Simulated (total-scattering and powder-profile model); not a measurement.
# Bi₂MoO₆ on a powder diffractometer, simulated

Bi₂MoO₆, orthorhombic, space group Pca2₁ (No. 29), with a = 5.487 Å, b = 16.226 Å and c = 5.506 Å. The scan is simulated, not measured: kinematic lines for Cu Kα₁ and Kα₂ radiation, an instrument's peak width, crystallites of 100 nm, a background and counting noise; each point is the mean of three steps.

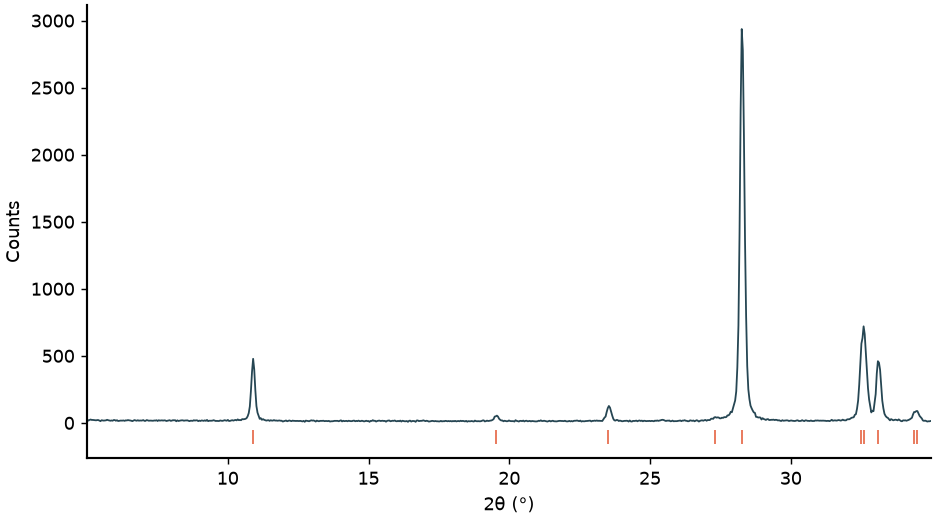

The ticks mark the lines that reach 0.4 % of the strongest. Of the six that reach 3 % of the strongest, five form maxima of their own and one merges with a neighbour. The highest peak, at 28.27°, is (131) with d = 3.156 Å. Kα₂ sets a second peak of half the height beside each line, 0.08° higher for (060) at 33.1°, where a line is 0.15° wide, so that the two merge.
